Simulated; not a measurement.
**GeH2F (doublet): one geometry, many settings at a displaced geometry (v1)**

What do other methods and options give for GeH2F (doublet) at this geometry, and how long do they take?

Program: an electronic-structure code, Gaussian basis. Level of theory: the settings change from run to run. These are calculated values, not measurements.

30 further runs of the same task are left out: 16 for a known fault of the program, 5 that didn't finish, 9 set aside as unsound or not needed.

### 1 The system

The geometry is a PBE0/def2-TZVP stationary point (not a proven minimum) with its atoms shifted at random (size 0.040 Å). No spin-orbit coupling is included. The filled d shell of Ge may be among the frozen orbitals whatever the setting's name suggests; the logs give the count.

4 atoms, charge 0, spin multiplicity 2.

Atoms are counted from 1 here; the program's logs count them from 0.

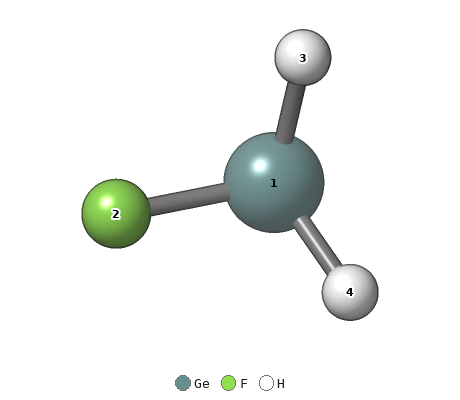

The structure; germanium teal, fluorine green, hydrogen white; atoms are numbered from 1 in the order of the file.

### 2 CASSCF(1,3)/def2-SVP

The input, in.yaml:

```yaml
crystal:
  periodic: [false, false, false]
  atoms:
    - {symbol: Ge, position_ang: [-0.033804, 0.003022, 0.346965]}
    - {symbol: F, position_ang: [0.056567, -0.013122, -1.407083]}
    - {symbol: H, position_ang: [0.736381, -1.247958, 0.743486]}
    - {symbol: H, position_ang: [0.633604, 1.277523, 0.773288]}
basis:
  gaussian: {orbitals: def2-SVP}
magnetization: {spin_polarized: false, initial_magnetization: 1}
correlation: {active_space: {window: {electrons: 1, orbitals: 3}}}
output: {forces: true}
```

Command:

```sh
> dft run in.yaml --threads 1 --pin off --events-out ev --progress --plain --max-ram 2393MiB
```

Log:

```text
Functional definition: HF
  name "HF"
  cite "Fock, Z. Phys. 61, 126 (1930) doi:10.1007/BF01340294"
  parent pbe
  exchange = exact_x
  correlation = 0
547 factors; integrals over basis functions are off by at most 1.3e-3 eV
mean field evaluation 1: about -59199.7228 eV, gradient 2.7e1 eV
mean field evaluation 2: about -59199.7338 eV, gradient 2.7e1 eV
mean field evaluation 4: about -59201.4144 eV, gradient 1.7e0 eV
mean field evaluation 8: about -59201.4410 eV, gradient 1.0e-1 eV
mean field -59201.44108190 eV, -2175.6128315818 hartree, gradient 6.7e-6 eV, S^2 0.750000; 0 other end points of the search recorded, 0 dependent functions left out
reference -59201.44108190 eV, -2175.6128315818 hartree; 22, 21 occupied and 34, 35 virtual orbitals, 547 factors
state -59201.44108190 eV, -2175.6128315818 hartree
the calculation of the forces begins
Total energy: -59201.44108190 eV, -2175.6128315818 hartree
Atom 0 at    -0.033804     0.003022     0.346965 Å, force    -0.147428    -0.468680    -1.056066 eV/Å
Atom 1 at     0.056567    -0.013122    -1.407083 Å, force    -0.149600     0.084826     0.589850 eV/Å
Atom 2 at     0.736381    -1.247958     0.743486 Å, force     0.054085    -0.189404     0.223390 eV/Å
Atom 3 at     0.633604     1.277523     0.773288 Å, force     0.242942     0.573258     0.242826 eV/Å
Dipole moment:    -0.062611     0.018207     0.547807 e Å
```

Run time: 1.1 s. Hardware: 1 thread of Arm Neoverse V2, shared host.

From the report: 3 determinants; active occupations 1.00, 0.00, 0.00. With so small a space the active step adds no correlation: the energy is the mean field's.

### 3 MP2 on ROHF/cc-pVDZ

in.yaml: that of step 2 with these lines changed.

```diff
@@ -8,5 +8,5 @@
 basis:
-  gaussian: {orbitals: def2-SVP}
+  gaussian: {orbitals: cc-pVDZ}
 magnetization: {spin_polarized: false, initial_magnetization: 1}
-correlation: {active_space: {window: {electrons: 1, orbitals: 3}}}
+correlation: {method: mp2, electrons: valence}
 output: {forces: true}
```

Same command.

Log, shortened:

```text
Functional definition: HF
  name "HF"
  cite "Fock, Z. Phys. 61, 126 (1930) doi:10.1007/BF01340294"
  parent pbe
[...]
543 factors; integrals over basis functions are off by at most 9.4e-4 eV
[...]
mean field -59210.03122476 eV, -2175.9285135092 hartree, gradient 2.5e-6 eV, S^2 0.750000; 0 other end points of the search recorded, 0 dependent functions left out
[...]
10 core orbitals not correlated: weight in the atoms' cores, before any rotation towards them, 1.000 or more for the frozen orbitals, at most 0.000 for the correlated occupied ones
reference -59210.03122476 eV, -2175.9285135092 hartree; 12, 11 occupied and 29, 30 virtual orbitals, 543 factors
second order -7.86422786 eV of doubles, -0.02617189 eV of singles
[...]
Total energy: -59217.92162451 eV, -2176.2184803518 hartree
Atom 0 at    -0.033804     0.003022     0.346965 Å, force    -0.249282    -0.440788    -0.226219 eV/Å
Atom 1 at     0.056567    -0.013122    -1.407083 Å, force    -0.123175     0.069818    -0.335075 eV/Å
Atom 2 at     0.736381    -1.247958     0.743486 Å, force     0.098426    -0.250900     0.268311 eV/Å
Atom 3 at     0.633604     1.277523     0.773288 Å, force     0.274031     0.621870     0.292984 eV/Å
Dipole moment:    -0.052339     0.015992     0.455894 e Å
```

Run time: 1.3 s. Hardware: 1 thread of Arm Neoverse V2, shared host.

### 4 CCSD(T) on ROHF/6-31G

in.yaml: that of step 3 with these lines changed.

```diff
@@ -8,5 +8,5 @@
 basis:
-  gaussian: {orbitals: cc-pVDZ}
+  gaussian: {orbitals: 6-31G, fitting: {mean_field: def2-universal-jkfit}}
 magnetization: {spin_polarized: false, initial_magnetization: 1}
-correlation: {method: mp2, electrons: valence}
-output: {forces: true}
+correlation: {method: ccsd_t, electrons: all}
+accuracy: high
```

The command is unchanged.

Log, shortened:

```text
Functional definition: HF
  name "HF"
  cite "Fock, Z. Phys. 61, 126 (1930) doi:10.1007/BF01340294"
  parent pbe
[...]
379 factors; integrals over basis functions are off by at most 7.7e-2 eV
[...]
mean field -59200.73336562 eV, -2175.5868234882 hartree, gradient 2.8e-8 eV, S^2 0.750000; 0 other end points of the search recorded, 0 dependent functions left out
[...]
reference -59200.73336562 eV, -2175.5868234882 hartree; 22, 21 occupied and 20, 21 virtual orbitals, 379 factors
second order -10.40845480 eV of doubles, -0.01208790 eV of singles
cycle   1  -9.76427348 eV  change    6.6e-1 eV  update   8.1e-2
[...]
cycle  21  -10.15828122 eV  change    1.2e-9 eV  update   3.8e-9
perturbative correction -0.14313112 eV, -0.0052599717 hartree
Total energy: -59211.03477796 eV, -2175.9653934093 hartree
```

It took 7 s on 1 thread of Arm Neoverse V2, shared host.

From the report: correlation -10.3014 eV; T1 0.009; largest double amplitude 0.04.

### 5 CCSD(T) on UHF/6-31G*

The input, in.yaml:

```yaml
crystal:
  periodic: [false, false, false]
  atoms:
    - {symbol: Ge, position_ang: [-0.033804, 0.003022, 0.346965]}
    - {symbol: F, position_ang: [0.056567, -0.013122, -1.407083]}
    - {symbol: H, position_ang: [0.736381, -1.247958, 0.743486]}
    - {symbol: H, position_ang: [0.633604, 1.277523, 0.773288]}
basis:
  gaussian: {orbitals: "6-31G*"}
magnetization: {spin_polarized: true, initial_magnetization: 1}
correlation: {method: ccsd_t, electrons: outside_noble_gas}
accuracy: high
scf: {lower_state_search: light}
output: {forces: true}
```

Launched as before.

Log, shortened:

```text
Functional definition: HF
  name "HF"
  cite "Fock, Z. Phys. 61, 126 (1930) doi:10.1007/BF01340294"
  parent pbe
[...]
994 factors; integrals over basis functions are off by at most 4.0e-9 eV
[...]
mean field -59202.89185057 eV, -2175.6661463471 hartree, gradient 1.5e-8 eV, S^2 0.752913; 0 other end points of the search recorded, 0 dependent functions left out
15 core orbitals not correlated: weight in the atoms' cores, before any rotation towards them, 0.954 or more for the frozen orbitals, at most 0.046 for the correlated occupied ones
reference -59202.89185057 eV, -2175.6661463471 hartree; 7, 6 occupied and 32, 33 virtual orbitals, 994 factors
second order -6.60531994 eV of doubles, -0.00000000 eV of singles
cycle   1  -6.73946012 eV  change   -1.3e-1 eV  update   7.9e-2
[...]
cycle  23  -7.02698825 eV  change  -6.9e-10 eV  update  9.0e-10
perturbative correction -0.13655180 eV, -0.0050181861 hartree
[...]
Total energy: -59210.05539062 eV, -2175.9294015881 hartree
Atom 0 at    -0.033804     0.003022     0.346965 Å, force    -0.715372    -0.465026    -0.830746 eV/Å
Atom 1 at     0.056567    -0.013122    -1.407083 Å, force    -0.128142     0.072382     0.033442 eV/Å
Atom 2 at     0.736381    -1.247958     0.743486 Å, force     0.345857    -0.631687     0.378687 eV/Å
Atom 3 at     0.633604     1.277523     0.773288 Å, force     0.497657     1.024331     0.418617 eV/Å
Dipole moment:    -0.006463     0.017179     0.458076 e Å
```

Wall time 9.5 s (1 thread of Arm Neoverse V2, shared host).

From the report: ⟨S²⟩ of the determinant 0.753 (pure doublet: 0.75); correlation -7.1635 eV; T1 0.017; largest double amplitude 0.03.

### 6 The runs in one table

| level | correlated | functions | energy (eV) | time |
| --- | --- | --- | --- | --- |
| CASSCF(1,3)/def2-SVP |  | 56 | -59201.4411 | 1.1 s |
| MP2 on ROHF/cc-pVDZ | valence | 51 | -59217.9216 | 1.3 s |
| CCSD(T) on ROHF/6-31G | all | 42 | -59211.0348 | 7 s |
| CCSD(T) on UHF/6-31G* | outside noble gas | 54 | -59210.0554 | 9.5 s |

### 7 Outcome

```
quantity                         value
    runs                             4
quickest   CASSCF(1,3)/def2-SVP, 1.1 s
 slowest  CCSD(T) on UHF/6-31G*, 9.5 s
```

What this shows: Total energies in different bases, with other cores or another treatment of relativity can't be set against each other. CCSD(T) on UHF/6-31G* took 8 times as long as CASSCF(1,3)/def2-SVP; the jobs differ in more than the method.
